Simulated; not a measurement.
CH$_{5}$AlOSe: molecular dynamics (part 1 of 2)

- system: CH$_{5}$AlOSe
- method: RKS r2SCAN/def2-SVP

The geometry comes from this level: PBE0-D4/def2-TZVP.

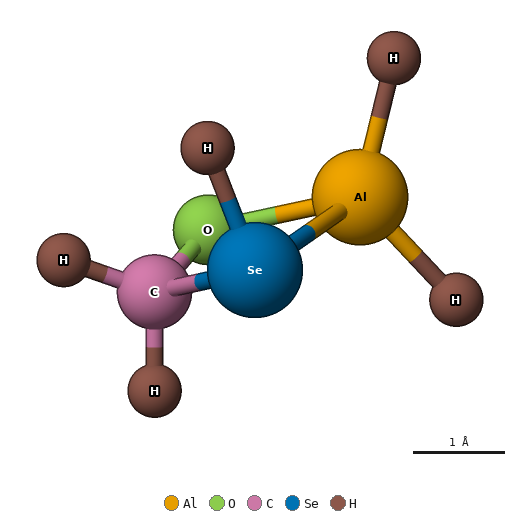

The structure as given in the input (ball-and-stick view, seen at a tilt). Sticks mark near contacts. Bond lengths as drawn: Al–H 1.58 to 1.59 Å, Al–O 1.77 Å, Al–Se 2.66 Å, C–H 1.09 to 1.10 Å, C–O 1.35 Å, C–Se 2.05 Å and H–Se 1.47 Å.

Input file:
```yaml
crystal:
  periodic: [false, false, false]
  atoms:
    - {symbol: Al, position_ang: [-0.075698, 1.230671, -0.755922]}
    - {symbol: O, position_ang: [-0.375533, -0.494519, -1.030381]}
    - {symbol: C, position_ang: [0.180139, -1.210822, -0.031343]}
    - {symbol: Se, position_ang: [0.549224, 0.046500, 1.548012]}
    - {symbol: H, position_ang: [1.307544, 1.790767, -1.294930]}
    - {symbol: H, position_ang: [-1.360858, 2.135842, -0.566606]}
    - {symbol: H, position_ang: [-0.463194, -1.998424, 0.370394]}
    - {symbol: H, position_ang: [1.180320, -1.608583, -0.243545]}
    - {symbol: H, position_ang: [-0.853345, 0.062367, 1.987321]}
basis:
  gaussian: {orbitals: def2-SVP}
hamiltonian: {xc: {name: r2SCAN}}
md: {timestep: 1 fs, n_steps: 20, ensemble: nvt_nose_hoover, temperature: 700, initial_velocities: maxwell_boltzmann, seed: 360}
```

Hardware: 4 threads of Intel Xeon @ 2.50GHz, 15 GiB of memory available, shared host.

Command:
```bash
dft run in.yaml --threads 4 --pin off --events-out ev --progress --plain --max-ram 10444MiB
```

What the program printed:
```
Functional definition: r2SCAN
  name "r2SCAN"
  cite "Furness, Kaplan, Ning, Perdew & Sun, J. Phys. Chem. Lett. 11, 8208 (2020) doi:10.1021/acs.jpclett.0c02405"
  cite "Furness, Kaplan, Ning, Perdew & Sun, J. Phys. Chem. Lett. 11, 9248 (2020) doi:10.1021/acs.jpclett.0c03077"
  parent r2scan
  parameter k0 = 0.174
  parameter k1 = 0.065
  parameter a1 = 4.9479
  exchange = r2scan_x(k0 = k0, k1 = k1, a1 = a1)
  correlation = r2scan_c
1130 factors; their error is unknown
mean field evaluation 1: about -75091.5131 eV, gradient 5.4e1 eV
mean field evaluation 2: about -74997.0961 eV, gradient 1.7e2 eV
mean field evaluation 4: about -75097.5155 eV, gradient 1.3e1 eV
mean field evaluation 8: about -75097.9259 eV, gradient 1.8e-1 eV
mean field evaluation 16: about -75097.7990 eV, gradient 1.2e-4 eV
mean field -75097.79903564 eV, -2759.7932114432 hartree, gradient 1.9e-5 eV, S^2 0.000000; 0 other end points of the search recorded, 0 dependent functions left out
the calculation of the forces begins
reference -75097.79904721 eV, -2759.7932118683 hartree; 33, 33 occupied and 70, 70 virtual orbitals, 1130 factors
md step     0: t =     0.00 fs  T =   700.0 K  F+E_penalty+E_count = -75097.79903564 eV  E_kin = 0.633374 eV  conserved = -75097.16566164 eV  (29 SCF iters)
these checks for a lower state are left out or cut short: starts, cluster_reference, orbital_swaps, neighbouring_geometries, increment
1130 factors; their error is unknown
mean field -75097.77353211 eV, -2759.7922742059 hartree, gradient 1.4e-5 eV, S^2 0.000000; 0 other end points of the search recorded, 0 dependent functions left out
[... from here on the field's lines of each further geometry are left out, up to the last ...]
md step     1: t =     1.00 fs  T =   673.7 K  F+E_penalty+E_count = -75097.77353211 eV  E_kin = 0.609609 eV  conserved = -75097.16392411 eV  (30 SCF iters)
md step     2: t =     2.00 fs  T =   589.4 K  F+E_penalty+E_count = -75097.69414029 eV  E_kin = 0.533327 eV  conserved = -75097.16081949 eV  (30 SCF iters)
md step     3: t =     3.00 fs  T =   495.0 K  F+E_penalty+E_count = -75097.60666885 eV  E_kin = 0.447847 eV  conserved = -75097.15884815 eV  (30 SCF iters)
md step     4: t =     4.00 fs  T =   424.1 K  F+E_penalty+E_count = -75097.54213285 eV  E_kin = 0.383731 eV  conserved = -75097.15846986 eV  (30 SCF iters)
md step     5: t =     5.00 fs  T =   384.4 K  F+E_penalty+E_count = -75097.50691482 eV  E_kin = 0.347789 eV  conserved = -75097.15925862 eV  (30 SCF iters)
md step     6: t =     6.00 fs  T =   363.6 K  F+E_penalty+E_count = -75097.48916264 eV  E_kin = 0.329026 eV  conserved = -75097.16035970 eV  (30 SCF iters)
md step     7: t =     7.00 fs  T =   347.0 K  F+E_penalty+E_count = -75097.47382771 eV  E_kin = 0.313935 eV  conserved = -75097.16023279 eV  (31 SCF iters)
md step     8: t =     8.00 fs  T =   338.6 K  F+E_penalty+E_count = -75097.46472935 eV  E_kin = 0.306401 eV  conserved = -75097.15881228 eV  (30 SCF iters)
md step     9: t =     9.00 fs  T =   356.2 K  F+E_penalty+E_count = -75097.48121907 eV  E_kin = 0.322337 eV  conserved = -75097.15954449 eV  (30 SCF iters)
md step    10: t =    10.00 fs  T =   385.9 K  F+E_penalty+E_count = -75097.51128226 eV  E_kin = 0.349175 eV  conserved = -75097.16299297 eV  (30 SCF iters)
md step    11: t =    11.00 fs  T =   379.8 K  F+E_penalty+E_count = -75097.50672145 eV  E_kin = 0.343627 eV  conserved = -75097.16424332 eV  (30 SCF iters)
md step    12: t =    12.00 fs  T =   320.1 K  F+E_penalty+E_count = -75097.44970836 eV  E_kin = 0.289623 eV  conserved = -75097.16150274 eV  (30 SCF iters)
md step    13: t =    13.00 fs  T =   247.3 K  F+E_penalty+E_count = -75097.38003028 eV  E_kin = 0.223807 eV  conserved = -75097.15788684 eV  (30 SCF iters)
md step    14: t =    14.00 fs  T =   217.4 K  F+E_penalty+E_count = -75097.35158875 eV  E_kin = 0.196731 eV  conserved = -75097.15675011 eV  (30 SCF iters)
md step    15: t =    15.00 fs  T =   248.9 K  F+E_penalty+E_count = -75097.38187213 eV  E_kin = 0.225228 eV  conserved = -75097.15879557 eV  (30 SCF iters)
md step    16: t =    16.00 fs  T =   310.1 K  F+E_penalty+E_count = -75097.44028015 eV  E_kin = 0.280610 eV  conserved = -75097.16216595 eV  (30 SCF iters)
md step    17: t =    17.00 fs  T =   347.3 K  F+E_penalty+E_count = -75097.47549264 eV  E_kin = 0.314221 eV  conserved = -75097.16420664 eV  (30 SCF iters)
md step    18: t =    18.00 fs  T =   328.3 K  F+E_penalty+E_count = -75097.45666919 eV  E_kin = 0.297075 eV  conserved = -75097.16301070 eV  (31 SCF iters)
md step    19: t =    19.00 fs  T =   271.6 K  F+E_penalty+E_count = -75097.40149405 eV  E_kin = 0.245762 eV  conserved = -75097.15960627 eV  (29 SCF iters)
the calculation of the forces begins
reference -75097.35836563 eV, -2759.7770171190 hartree; 33, 33 occupied and 70, 70 virtual orbitals, 1130 factors
1130 factors; their error is unknown
mean field evaluation 192: about -75097.3583 eV, gradient 3.8e-2 eV
mean field -75097.35835422 eV, -2759.7770167000 hartree, gradient 1.6e-5 eV, S^2 0.000000; 1 other end points of the search recorded, 0 dependent functions left out
the calculation of the forces begins
reference -75097.35836563 eV, -2759.7770171190 hartree; 33, 33 occupied and 70, 70 virtual orbitals, 1130 factors
md step    20: t =    20.00 fs  T =   225.9 K  F+E_penalty+E_count = -75097.35835422 eV  E_kin = 0.204373 eV  conserved = -75097.15826321 eV  (29 SCF iters)
```

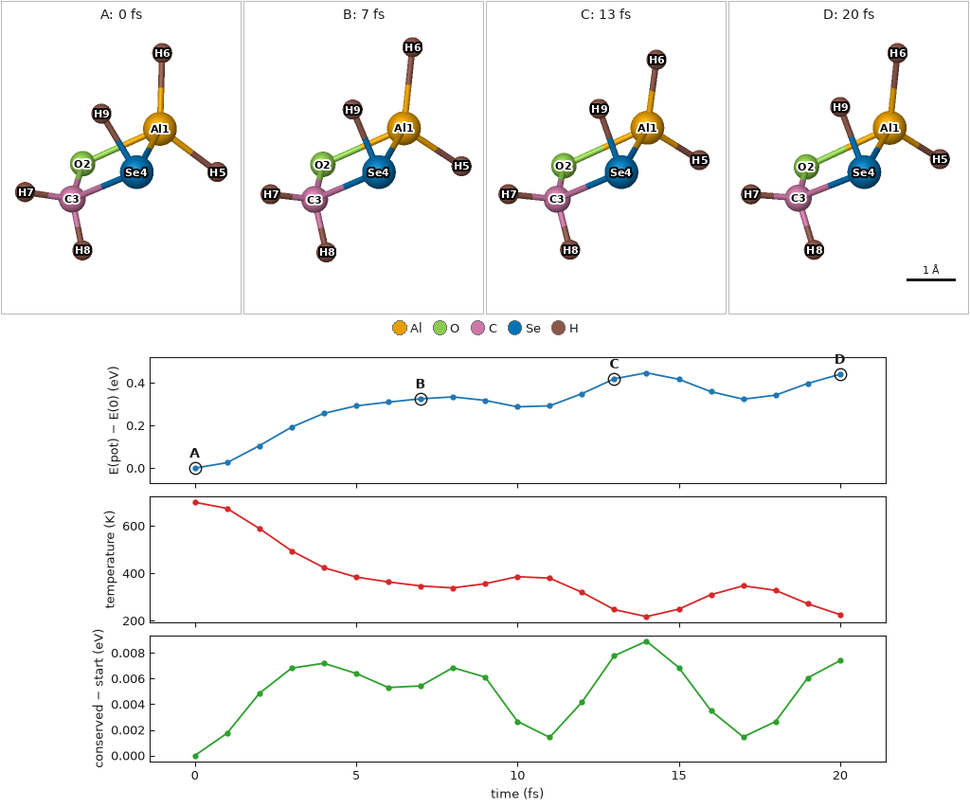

Frames of the molecular dynamics (ball-and-stick, seen at a tilt) above the curves, on which the letters mark them. The trajectory kept here has 21 frames over 20 fs. The temperature starts at 700 K, ranges from 217 to 700 K and averages 298 K over the second half. The potential energy ends 0.441 eV above its first value. The conserved quantity stays within 0.0089 eV. After an unweighted best fit of the last frame on the first, the root-mean-square displacement is 0.27 Å, and H6 has moved furthest (0.51 Å).

```
Total energy: -75097.35836563 eV, -2759.7770171190 hartree
Atom 0 at    -0.056323     1.275622    -0.739320 Å, force    -0.754418    -0.622782     0.117550 eV/Å
Atom 1 at    -0.354641    -0.597004    -1.064034 Å, force    -0.512574     2.829132    -0.872429 eV/Å
Atom 2 at     0.150402    -1.226212    -0.039039 Å, force     1.921634    -0.136088    -0.030859 eV/Å
Atom 3 at     0.544083     0.048266     1.548658 Å, force    -0.067050     0.204015     0.382761 eV/Å
Atom 4 at     1.014993     1.903601    -1.767203 Å, force    -0.164272    -0.153265     0.348212 eV/Å
Atom 5 at    -1.228446     2.195639     0.046964 Å, force     0.551973    -0.594533    -0.823740 eV/Å
Atom 6 at    -0.445900    -2.044429     0.274518 Å, force    -0.829354    -1.307719     1.022880 eV/Å
Atom 7 at     1.226422    -1.544926    -0.145054 Å, force    -0.377967    -0.108013    -0.006049 eV/Å
Atom 8 at    -0.849699     0.340527     1.974255 Å, force     0.232029    -0.110747    -0.138326 eV/Å
Dipole moment:     0.049194    -0.249061     0.370111 e Å
```

Trajectory as extended XYZ (Å, eV, eV/Å), 21 frames, from step=0 to step=20:
```
9
Properties=species:S:1:pos:R:3:forces:R:3 step=0 time_fs=0.0 energy=-75097.79904 temperature=700.0
Al   -0.0757    1.2307   -0.7559    0.0581   0.4121  -0.0374
O    -0.3755   -0.4945   -1.0304   -0.0854  -0.3208  -0.0578
C     0.1801   -1.2108   -0.0313   -0.2253   0.1426  -0.3764
Se    0.5492    0.0465    1.5480    0.1726   0.1901   0.3161
H     1.3075    1.7908   -1.2949    0.0387   0.0180  -0.0129
H    -1.3609    2.1358   -0.5666   -0.0429   0.0181   0.0172
H    -0.4632   -1.9984    0.3704   -0.1940  -0.2998   0.1572
H     1.1803   -1.6086   -0.2435    0.3511  -0.1490  -0.0157
H    -0.8533    0.0624    1.9873   -0.0728  -0.0113   0.0097
9
Properties=species:S:1:pos:R:3:forces:R:3 step=1 time_fs=1.0 energy=-75097.77353 temperature=673.7
Al   -0.0734    1.2333   -0.7543   -0.2839   0.6477  -0.0516
O    -0.3778   -0.5010   -1.0390    0.1140  -0.3482   0.3074
C     0.1854   -1.2116   -0.0274   -1.2057  -0.2043  -0.0797
Se    0.5485    0.0460    1.5477    0.1719   0.2853   0.3272
H     1.3031    1.8132   -1.3318   -0.1249  -0.0783   0.0724
H    -1.3829    2.1799   -0.5265    0.4170  -0.3552  -0.0706
H    -0.4640   -2.0167    0.4103    0.2916   0.3570  -0.3381
H     1.1788   -1.6054   -0.2330    0.6052  -0.2460  -0.0951
H    -0.8523    0.0935    2.0069    0.0150  -0.0580  -0.0719
9
Properties=species:S:1:pos:R:3:forces:R:3 step=2 time_fs=2.0 energy=-75097.69414 temperature=589.4
Al   -0.0712    1.2362   -0.7526   -0.5157   0.8025  -0.0698
O    -0.3800   -0.5077   -1.0475    0.3002  -0.3557   0.6504
C     0.1896   -1.2125   -0.0236   -1.7736  -0.4520   0.0927
Se    0.5477    0.0455    1.5474    0.1594   0.3792   0.3423
H     1.2975    1.8350   -1.3679   -0.2683  -0.1685   0.1574
H    -1.4010    2.2205   -0.4870    0.7481  -0.6435  -0.1560
H    -0.4621   -2.0315    0.4469    0.6013   0.8015  -0.7365
H     1.1830   -1.6046   -0.2234    0.6417  -0.2573  -0.1270
H    -0.8511    0.1241    2.0258    0.1068  -0.1064  -0.1534
9
Properties=species:S:1:pos:R:3:forces:R:3 step=3 time_fs=3.0 energy=-75097.60667 temperature=495.0
Al   -0.0692    1.2394   -0.7510   -0.6598   0.8668  -0.0934
O    -0.3820   -0.5147   -1.0556    0.4623  -0.3357   0.9604
C     0.1924   -1.2137   -0.0196   -1.8516  -0.5763   0.0908
Se    0.5470    0.0450    1.5471    0.1575   0.4678   0.3567
H     1.2893    1.8551   -1.4026   -0.3751  -0.2446   0.2332
H    -1.4119    2.2549   -0.4490    0.9579  -0.8459  -0.2301
H    -0.4544   -2.0387    0.4765    0.6987   0.9885  -0.9856
H     1.1934   -1.6063   -0.2150    0.4308  -0.1672  -0.1062
H    -0.8489    0.1536    2.0433    0.1793  -0.1534  -0.2259
9
Properties=species:S:1:pos:R:3:forces:R:3 step=4 time_fs=4.0 energy=-75097.54213 temperature=424.1
Al   -0.0675    1.2429   -0.7495   -0.7434   0.8451  -0.1199
O    -0.3837   -0.5218   -1.0631    0.5937  -0.2860   1.2300
C     0.1938   -1.2155   -0.0157   -1.5335  -0.5500  -0.0786
Se    0.5463    0.0446    1.5469    0.1839   0.5474   0.3660
H     1.2775    1.8729   -1.4350   -0.4367  -0.3012   0.2925
H    -1.4136    2.2813   -0.4132    1.0649  -0.9720  -0.2884
H    -0.4400   -2.0364    0.4967    0.5920   0.9231  -1.0672
H     1.2079   -1.6095   -0.2076    0.0635  -0.0104  -0.0527
H    -0.8449    0.1817    2.0585    0.2157  -0.1958  -0.2817
9
Properties=species:S:1:pos:R:3:forces:R:3 step=5 time_fs=5.0 energy=-75097.50692 temperature=384.4
Al   -0.0660    1.2467   -0.7479   -0.7860   0.7451  -0.1462
O    -0.3851   -0.5291   -1.0699    0.6934  -0.2082   1.4546
C     0.1939   -1.2176   -0.0117   -0.9711  -0.3140  -0.3992
Se    0.5456    0.0443    1.5467    0.2478   0.6134   0.3669
H     1.2615    1.8878   -1.4646   -0.4498  -0.3352   0.3298
H    -1.4052    2.2983   -0.3802    1.0854  -1.0313  -0.3287
H    -0.4199   -2.0252    0.5067    0.2899   0.6059  -0.9653
H     1.2230   -1.6129   -0.2007   -0.3166   0.1545   0.0042
H    -0.8389    0.2079    2.0711    0.2070  -0.2303  -0.3162
```

Cost: the run behind this (9 atoms in its input) took 36 s (wall time) on 4 threads of Intel Xeon Platinum 8259CL. The machine was shared, and the program was a development build.
